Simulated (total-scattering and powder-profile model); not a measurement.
# G(r) of CsPbCl₃ with X-rays and with neutrons

CsPbCl₃ (space group Pm3̄m, No. 221); a = 5.605 Å. Both functions were computed from this structure, cut at Q = 30 Å⁻¹.

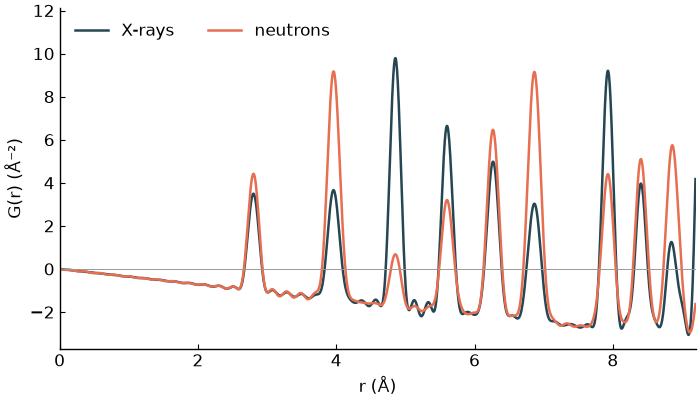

Every pair of atoms contributes at the same distance to both curves, but not with the same weight, since it counts by the product of what both atoms scatter. Pb–Pb pairs, nearest at 5.61 Å, have a weight of 4.76 with X-rays and 1.17 with neutrons (1 would be a pair of average scatterers). X-rays weigh atoms by their electrons (Pb 82, Cs 55 and Cl 17), neutrons by nuclear scattering lengths (Pb 9.4 fm, Cs 5.4 fm and Cl 9.6 fm).
